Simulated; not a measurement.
Fe₃Co₂: geometry relaxation (part 1 of 2)

The run: geometry relaxation of Fe₃Co₂ (R-3m, 5 atoms in the cell). Method and program: DFT PBE, scalar-relativistic, plane waves, PAW, spin-polarised.

The structure was made by a generator, so it may or may not be a known phase. Figures and captions count atoms from 1; the log counts them from 0 in places.

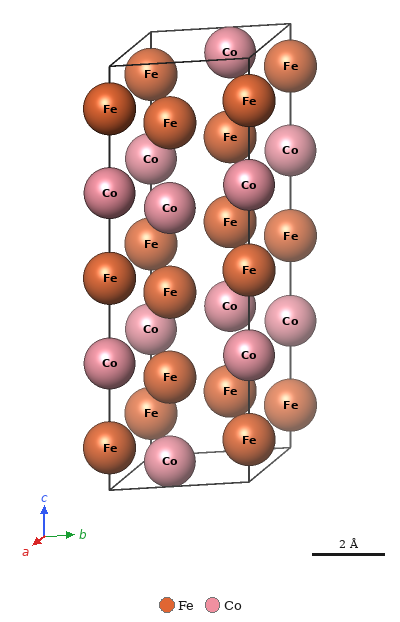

Figure 1. The input geometry (spheres-only view of the cell 3 times as large as that of the calculation, set on its symmetry axes, seen at an oblique angle). An atom can appear more than once, as a periodic image.

## Results in brief

| quantity | value |
| --- | --- |
| outcome | converged |
| space group (tolerance 0.01 Å) | R-3m (166) |
| electrons treated | 82 |
| free energy | −23693.9024 eV |
| Fermi energy | 18.229 eV |
| gap on the k-point mesh | none (metallic) |
| net moment of the cell | 11.23 μB |
| integrated absolute moment | 11.95 μB |
| pressure | 0.00 GPa |
| final volume | 57.47 Å³ |
| largest force (length of the vector) at the end | under 0.001 eV/Å |
| final cell | a = 4.711 Å, b = 4.711 Å, c = 4.711 Å, α = 50.56°, β = 50.56°, γ = 50.56° |
| hardware | 4 threads of Intel Xeon @ 2.50GHz (Skylake/Cascade Lake), 189 GiB of memory available, shared host |
| wall time | 3.3 min (CPU time 12 min) |
| peak memory | 1.2 GiB |

## Input file
```yaml
crystal:
  lattice:
    - [2.0116267215, 1.1614132291, 4.0992929531]
    - [-2.0116267215, 1.1614132291, 4.0992929531]
    - [0.0, -2.3228264583, 4.0992929531]
  atoms:
    - { symbol: Fe, position: [0.8997939291, 0.8997939291, 0.8997939291], spin: 2.89 }
    - { symbol: Fe, position: [0.5, 0.5, 0.5], spin: 2.75 }
    - { symbol: Fe, position: [0.1002060709, 0.1002060709, 0.1002060709], spin: 2.89 }
    - { symbol: Co, position: [0.7009749926, 0.7009749926, 0.7009749926], spin: 2.07 }
    - { symbol: Co, position: [0.2990250074, 0.2990250074, 0.2990250074], spin: 2.07 }
basis:
  ecutwfc: 420
kpoints:
  mp_grid: { grid: [12, 12, 12] }
hamiltonian:
  xc: pbe
scf:
  occupations: { method: gaussian, width: 0.2 }
output:
  forces: true
  stress: true
  eigenvalues: true
  populations: true
magnetization:
  spin_polarized: true
relax:
  adjacent_minimum: "off"
  f_tol: 0.001
  max_steps: 60
  cell: { stress_tol: 0.01 }
```

Command:
```bash
dft run input.yaml --threads 4 --pin off --max-ram 8192MiB --backend cpu --events-out ev --progress --plain --runs-dir out
```

## The program's output
```
Engine: dft, x86_64-unknown-linux-gnu
Pseudopotentials: kind: paw
Pseudopotential: Fe, paw, valence charge 16, recommended cutoff 420 eV (normal), Fe.paw
Pseudopotential: Co, paw, valence charge 17, recommended cutoff 420 eV (normal), Co.paw
Functional definition: PBE
  parameter kappa = 0.804
  parameter beta = 0.06672455060314922
  exchange = pbe_x(kappa = kappa, mu = beta*pi^2/3)
  correlation = pbe_c(beta = beta)
Crystal: 5 atoms, lattice volume = 57.464 Å³
Basis set: ecut = 420 eV, 1141 PW (Γ), exchange–correlation on 64×64×64 points (8 copies of the dense FFT grid, shifted against one another)
Bands: 57, of which v1, the nominal top of the filled ones, is band 41 counted from 1 (40 counted from 0)
Symmetry: 12 space group operations
Space group: R-3m (ITA 166), of the structure as read, at distance tolerance 3.9e-5 Å
Magnetic group: BNS 166.97 (UNI 1327), of the structure as read, at distance tolerance 3.9e-5 Å
k-points: 189 of 1728
Non-local potential: Fe, projectors of the file, l = 0: 3, l = 1: 2, l = 2: 3, l = 3: 1
Non-local potential: Co, projectors of the file, l = 0: 3, l = 1: 2, l = 2: 3, l = 3: 1
PAW form: soft (Blöchl's): semilocal exchange-correlation on the pseudo side does not see the compensation charge
PAW one-centre angular grid: Fe, 590 points (default); XC on 64 Gauss nodes
PAW one-centre angular grid: Co, 590 points (default); XC on 64 Gauss nodes
Initial density: superposition of atomic densities (chi_scale 0.1, normalization cell)
Starting moments: Σ|m| = 12.67 μB on 5 of 5 sites
Initial wavefunctions: pseudopotential atomic-orbital guess
Functional: x = pbe(κ = 0.804, μ = 0.2195149727645171), c = pbe(β = 0.06672455060314922)
SCF iter   1: F=—  HF=-23692.927267 eV  |F-HF|=—  |Δ(HF+E_count)|=         —  Δρ=8.76e-2 (↑3.83e-2 ↓8.76e-2)  dr2=5.21e0  dr2_m=5.02e-1  M=11.763 μB ∫|m|=11.997 μB  β_m=0.30  ethr=3.10e-3  ⟨swp⟩=5.1  Hψ=65877  notcnv=0  defer=120
Mixer restart at iter 1: flushing history
preconditioner: auto → Kerker (q_TF=auto, 2.895 Å⁻¹)  [metal: Δε(μ)=0.006 eV  Ē_g=8.268 eV  σ=0.200 eV  W_gap=0.02  n_scr=20 (ndim 8)  ℏωp=31.7 eV  f_vac=0.000  D(μ)=3.68/eV (n_scr^D=34)]
spin=Collinear: Kerker preconditioning applied to the charge; magnetization (m = ρ↑ − ρ↓) channel mixes plain (no charge-response kernel on spin).
SCF iter   2: F=—  HF=-23691.424332 eV  |F-HF|=—  |Δ(HF+E_count)|=    1.50e0  Δρ=4.28e-2 (↑1.36e-2 ↓4.28e-2)  dr2=5.83e-1  dr2_m=3.44e-1  M=11.751 μB ∫|m|=12.093 μB  β_m=0.39  ethr=3.10e-3  ⟨swp⟩=2.2  Hψ=34485  notcnv=0  defer=2014
SCF iter   3: F=—  HF=-23692.666371 eV  |F-HF|=—  |Δ(HF+E_count)|=    1.24e0  Δρ=1.60e-2 (↑1.60e-2 ↓1.50e-2)  dr2=3.30e-2  dr2_m=1.01e-1  M=11.610 μB ∫|m|=12.101 μB  β_m=0.58  ethr=7.11e-4  ⟨swp⟩=2.0  Hψ=26787  notcnv=0  defer=2012
SCF iter   4: F=—  HF=-23693.728005 eV  |F-HF|=—  |Δ(HF+E_count)|=         —  Δρ=1.48e-2 (↑8.66e-3 ↓1.48e-2)  dr2=1.64e-1  dr2_m=1.47e-2  M=11.341 μB ∫|m|=11.973 μB  β_m=0.58  ethr=4.03e-5  ⟨swp⟩=2.0  Hψ=42387  notcnv=0  defer=2055
Mixer restart at iter 4: flushing history
SCF iter   5: F=—  HF=-23693.876568 eV  |F-HF|=—  |Δ(HF+E_count)|=   1.49e-1  Δρ=5.63e-3 (↑5.63e-3 ↓3.85e-3)  dr2=2.11e-2  dr2_m=3.42e-3  M=11.302 μB ∫|m|=11.969 μB  β_m=0.59  ethr=4.03e-5  ⟨swp⟩=2.0  Hψ=42704  notcnv=0  defer=2053
SCF iter   6: F=—  HF=-23693.894267 eV  |F-HF|=—  |Δ(HF+E_count)|=   1.77e-2  Δρ=6.29e-3 (↑2.96e-3 ↓6.29e-3)  dr2=3.40e-2  dr2_m=2.51e-3  M=11.259 μB ∫|m|=11.945 μB  β_m=0.66  ethr=2.57e-5  ⟨swp⟩=2.0  Hψ=39765  notcnv=0  defer=2053
SCF iter   7: F=—  HF=-23693.899770 eV  |F-HF|=—  |Δ(HF+E_count)|=   5.50e-3  Δρ=2.04e-3 (↑1.09e-3 ↓2.04e-3)  dr2=2.19e-3  dr2_m=2.55e-4  M=11.228 μB ∫|m|=11.942 μB  β_m=0.74  ethr=2.57e-5  ⟨swp⟩=2.0  Hψ=38033  notcnv=0  defer=2053
SCF iter   8: F=—  HF=-23693.902353 eV  |F-HF|=—  |Δ(HF+E_count)|=   2.58e-3  Δρ=1.62e-3 (↑1.08e-3 ↓1.62e-3)  dr2=1.65e-3  dr2_m=2.01e-4  M=11.234 μB ∫|m|=11.944 μB  β_m=0.85  ethr=2.66e-6  ⟨swp⟩=2.0  Hψ=37145  notcnv=0  defer=2053
SCF iter   9: F=—  HF=-23693.902367 eV  |F-HF|=—  |Δ(HF+E_count)|=   1.40e-5  Δρ=5.73e-4 (↑5.73e-4 ↓4.69e-4)  dr2=4.80e-4  dr2_m=9.83e-6  M=11.240 μB ∫|m|=11.948 μB  β_m=0.81  ethr=2.01e-6  ⟨swp⟩=2.0  Hψ=37143  notcnv=0  defer=2053
SCF iter  10: F=—  HF=-23693.902378 eV  |F-HF|=—  |Δ(HF+E_count)|=   1.12e-5  Δρ=1.26e-4 (↑5.25e-5 ↓1.26e-4)  dr2=5.13e-6  dr2_m=2.83e-6  M=11.236 μB ∫|m|=11.946 μB  β_m=0.82  ethr=5.86e-7  ⟨swp⟩=2.0  Hψ=28584  notcnv=0  defer=2053
SCF iter  11: F=—  HF=-23693.902382 eV  |F-HF|=—  |Δ(HF+E_count)|=   3.51e-6  Δρ=1.09e-4 (↑4.35e-5 ↓1.09e-4)  dr2=8.06e-6  dr2_m=9.45e-7  M=11.235 μB ∫|m|=11.946 μB  β_m=0.91  ethr=6.26e-9  ⟨swp⟩=2.0  Hψ=36763  notcnv=0  defer=2053
SCF iter  12: F=—  HF=-23693.902383 eV  |F-HF|=—  |Δ(HF+E_count)|=   1.73e-6  Δρ=5.04e-5 (↑5.04e-5 ↓4.70e-5)  dr2=3.67e-6  dr2_m=9.76e-8  M=11.235 μB ∫|m|=11.946 μB  β_m=0.69  ethr=6.26e-9  ⟨swp⟩=2.3  Hψ=33297  notcnv=0  defer=2053
SCF iter  13: F=—  HF=-23693.902383 eV  |F-HF|=—  |Δ(HF+E_count)|=   6.16e-7  Δρ=1.53e-5 (↑1.08e-5 ↓1.53e-5)  dr2=1.89e-7  dr2_m=3.79e-8  M=11.235 μB ∫|m|=11.946 μB  β_m=0.82  ethr=4.48e-9  ⟨swp⟩=2.0  Hψ=30646  notcnv=0  defer=2053
SCF iter  14: F=—  HF=-23693.902383 eV  |F-HF|=—  |Δ(HF+E_count)|=   9.32e-8  Δρ=5.84e-6 (↑5.84e-6 ↓4.84e-6)  dr2=3.53e-8  dr2_m=2.94e-9  M=11.235 μB ∫|m|=11.946 μB  β_m=0.91  ethr=2.31e-10  ⟨swp⟩=2.0  Hψ=27922  notcnv=0  defer=2053
SCF iter  15: F=-23693.902383 eV  HF=-23693.902383 eV  |F-HF|=7.54e-9  |Δ(HF+E_count)|=   3.13e-9  Δρ=2.76e-6 (↑1.36e-6 ↓2.76e-6)  dr2=7.81e-9  dr2_m=3.15e-10  M=11.235 μB ∫|m|=11.946 μB  ethr=4.30e-11  ⟨swp⟩=7.1  Hψ=88742  notcnv=0
SCF 1 converged in 15 iterations: F = -23693.902383 eV  dr2 = 7.81e-9
  greatest PAW one-centre occupation: 1.002 electrons in one spin orbital (limit 2), on the Fe atom at site 1 (counted from 0), in its partial waves of l = 1
relax step   1: F+E_penalty+E_count = -23693.90238277 eV  Δ(F+E_penalty+E_count) = +0.000e0 eV  max|allowed force component| = 1.311e-2 eV/Å  Δτ_max = 0.0000 Å  P = +0.022 GPa  Ω = 57.464 Å³  (15 SCF iters, dr2 threshold 1.00e-7 eV, accepted)
Crystal: 5 atoms, lattice volume = 57.468 Å³
Initial density: handed on by an earlier stage of this run
Starting moments: Σ|m| = 12.67 μB on 5 of 5 sites; this step starts from the density that it was given
Initial wavefunctions: those handed on with the density
iter 1 solved again at ethr=1.91e-9 eV; its pass at ethr=3.10e-3 eV (dr2=1.57e-6 eV) is discarded
SCF iter   1: F=—  HF=-23693.902390 eV  |F-HF|=—  |Δ(HF+E_count)|=         —  Δρ=6.88e-5 (↑3.59e-5 ↓6.88e-5)  dr2=1.59e-6  dr2_m=1.03e-6  M=11.235 μB ∫|m|=11.946 μB  β_m=0.65  ethr=1.91e-9  ⟨swp⟩=2.7  Hψ=83288  notcnv=0
preconditioner: auto → none  [metal: Δε(μ)=0.002 eV  Ē_g=8.492 eV  σ=0.200 eV  W_gap=0.00  n_scr=8 (ndim 8)  ℏωp=31.7 eV  f_vac=0.000  D(μ)=3.71/eV (n_scr^D=34)]
SCF iter   2: F=—  HF=-23693.902391 eV  |F-HF|=—  |Δ(HF+E_count)|=   3.62e-7  Δρ=2.52e-5 (↑2.39e-5 ↓2.52e-5)  dr2=6.71e-7  dr2_m=1.26e-7  M=11.235 μB ∫|m|=11.946 μB  β_m=0.44  ethr=1.91e-9  ⟨swp⟩=2.4  Hψ=37283  notcnv=0
SCF iter   3: F=—  HF=-23693.902391 eV  |F-HF|=—  |Δ(HF+E_count)|=   6.06e-8  Δρ=1.83e-5 (↑1.09e-5 ↓1.83e-5)  dr2=3.88e-8  dr2_m=9.22e-8  M=11.235 μB ∫|m|=11.946 μB  β_m=0.49  ethr=8.18e-10  ⟨swp⟩=2.1  Hψ=30885  notcnv=0
SCF iter   4: F=—  HF=-23693.902391 eV  |F-HF|=—  |Δ(HF+E_count)|=   9.04e-8  Δρ=8.60e-6 (↑6.39e-6 ↓8.60e-6)  dr2=2.55e-8  dr2_m=2.11e-8  M=11.235 μB ∫|m|=11.946 μB  β_m=0.49  ethr=4.73e-11  ⟨swp⟩=2.0  Hψ=37383  notcnv=0
SCF iter   5: F=—  HF=-23693.902391 eV  |F-HF|=—  |Δ(HF+E_count)|=   3.61e-8  Δρ=4.22e-6 (↑3.08e-6 ↓4.22e-6)  dr2=3.20e-9  dr2_m=6.36e-9  M=11.235 μB ∫|m|=11.946 μB  β_m=0.74  ethr=3.11e-11  ⟨swp⟩=2.0  Hψ=34296  notcnv=0
SCF iter   6: F=—  HF=-23693.902391 eV  |F-HF|=—  |Δ(HF+E_count)|=   2.38e-8  Δρ=4.64e-6 (↑4.64e-6 ↓2.23e-6)  dr2=1.11e-8  dr2_m=3.60e-9  M=11.235 μB ∫|m|=11.946 μB  β_m=0.65  ethr=3.90e-12  ⟨swp⟩=2.2  Hψ=36441  notcnv=0
SCF iter   7: F=—  HF=-23693.902391 eV  |F-HF|=—  |Δ(HF+E_count)|=  2.11e-10  Δρ=1.31e-6 (↑6.64e-7 ↓1.31e-6)  dr2=7.55e-10  dr2_m=4.18e-10  M=11.235 μB ∫|m|=11.946 μB  β_m=0.70  ethr=3.90e-12  ⟨swp⟩=2.0  Hψ=35788  notcnv=0
SCF iter   8: F=-23693.902391 eV  HF=-23693.902391 eV  |F-HF|=1.89e-10  |Δ(HF+E_count)|=   1.35e-9  Δρ=7.21e-7 (↑7.21e-7 ↓3.62e-7)  dr2=1.90e-10  dr2_m=9.47e-11  M=11.235 μB ∫|m|=11.946 μB  ethr=1.00e-12  ⟨swp⟩=2.0  Hψ=60962  notcnv=0
SCF 2 converged in 8 iterations: F = -23693.902391 eV  dr2 = 1.90e-10
relax step   2: F+E_penalty+E_count = -23693.90239084 eV  Δ(F+E_penalty+E_count) = -8.063e-6 eV  max|allowed force component| = 7.068e-3 eV/Å  Δτ_max = 0.0004 Å  P = +0.007 GPa  Ω = 57.468 Å³  energy of the carried Pulay correction = -3.381e-6 eV  (8 SCF iters, dr2 threshold 1.07e-8 eV, accepted)
Crystal: 5 atoms, lattice volume = 57.469 Å³
iter 1 solved again at ethr=2.38e-9 eV; its pass at ethr=3.10e-3 eV (dr2=1.95e-6 eV) is discarded
SCF iter   1: F=—  HF=-23693.902394 eV  |F-HF|=—  |Δ(HF+E_count)|=         —  Δρ=8.18e-5 (↑4.15e-5 ↓8.18e-5)  dr2=1.91e-6  dr2_m=1.52e-6  M=11.235 μB ∫|m|=11.946 μB  β_m=0.65  ethr=2.38e-9  ⟨swp⟩=2.7  Hψ=84887  notcnv=0
preconditioner: auto → none  [metal: Δε(μ)=0.001 eV  Ē_g=8.492 eV  σ=0.200 eV  W_gap=0.00  n_scr=8 (ndim 8)  ℏωp=31.7 eV  f_vac=0.000  D(μ)=3.71/eV (n_scr^D=34)]
SCF iter   2: F=—  HF=-23693.902394 eV  |F-HF|=—  |Δ(HF+E_count)|=   5.88e-7  Δρ=2.82e-5 (↑1.89e-5 ↓2.82e-5)  dr2=5.97e-7  dr2_m=1.83e-7  M=11.235 μB ∫|m|=11.946 μB  β_m=0.47  ethr=2.33e-9  ⟨swp⟩=2.0  Hψ=35824  notcnv=0
SCF iter   3: F=—  HF=-23693.902394 eV  |F-HF|=—  |Δ(HF+E_count)|=   3.63e-8  Δρ=1.85e-5 (↑1.37e-5 ↓1.85e-5)  dr2=5.91e-8  dr2_m=1.08e-7  M=11.235 μB ∫|m|=11.946 μB  β_m=0.50  ethr=7.28e-10  ⟨swp⟩=2.0  Hψ=29142  notcnv=0
SCF iter   4: F=—  HF=-23693.902395 eV  |F-HF|=—  |Δ(HF+E_count)|=   7.93e-8  Δρ=1.01e-5 (↑6.72e-6 ↓1.01e-5)  dr2=4.51e-8  dr2_m=2.55e-8  M=11.235 μB ∫|m|=11.946 μB  β_m=0.48  ethr=7.21e-11  ⟨swp⟩=2.0  Hψ=36488  notcnv=0
SCF iter   5: F=—  HF=-23693.902395 eV  |F-HF|=—  |Δ(HF+E_count)|=   3.88e-8  Δρ=5.07e-6 (↑4.01e-6 ↓5.07e-6)  dr2=2.59e-9  dr2_m=1.03e-8  M=11.235 μB ∫|m|=11.946 μB  β_m=0.74  ethr=5.50e-11  ⟨swp⟩=2.2  Hψ=32349  notcnv=0
SCF iter   6: F=—  HF=-23693.902395 eV  |F-HF|=—  |Δ(HF+E_count)|=   3.05e-8  Δρ=4.01e-6 (↑4.01e-6 ↓2.04e-6)  dr2=5.04e-9  dr2_m=3.44e-9  M=11.235 μB ∫|m|=11.946 μB  β_m=0.75  ethr=3.16e-12  ⟨swp⟩=2.4  Hψ=37392  notcnv=0
SCF iter   7: F=—  HF=-23693.902395 eV  |F-HF|=—  |Δ(HF+E_count)|=   3.18e-9  Δρ=2.70e-6 (↑2.70e-6 ↓2.05e-6)  dr2=1.00e-8  dr2_m=1.57e-10  M=11.235 μB ∫|m|=11.946 μB  β_m=0.58  ethr=3.16e-12  ⟨swp⟩=2.0  Hψ=37544  notcnv=0
SCF iter   8: F=—  HF=-23693.902395 eV  |F-HF|=—  |Δ(HF+E_count)|=   1.07e-9  Δρ=4.74e-7 (↑3.81e-7 ↓4.74e-7)  dr2=1.67e-10  dr2_m=4.85e-11  M=11.235 μB ∫|m|=11.946 μB  β_m=0.75  ethr=3.16e-12  ⟨swp⟩=2.0  Hψ=35730  notcnv=0
SCF iter   9: F=-23693.902395 eV  HF=-23693.902395 eV  |F-HF|=2.11e-10  |Δ(HF+E_count)|=  1.31e-10  Δρ=6.02e-7 (↑1.20e-7 ↓6.02e-7)  dr2=2.39e-10  dr2_m=4.48e-11  M=11.235 μB ∫|m|=11.946 μB  ethr=1.00e-12  ⟨swp⟩=2.0  Hψ=59990  notcnv=0
SCF 3 converged in 9 iterations: F = -23693.902395 eV  dr2 = 2.39e-10
relax step   3: F+E_penalty+E_count = -23693.90239463 eV  Δ(F+E_penalty+E_count) = -3.790e-6 eV  max|allowed force component| = 1.940e-4 eV/Å  Δτ_max = 0.0005 Å  P = +0.001 GPa  Ω = 57.469 Å³  energy of the carried Pulay correction = -4.218e-6 eV  (9 SCF iters, dr2 threshold 3.12e-9 eV, accepted)
Initial wavefunctions: pseudopotential atomic-orbital guess (no wavefunctions were taken with the density)
iter 1 solved again at ethr=6.56e-9 eV; its pass at ethr=3.10e-3 eV (dr2=5.38e-6 eV) is discarded
```
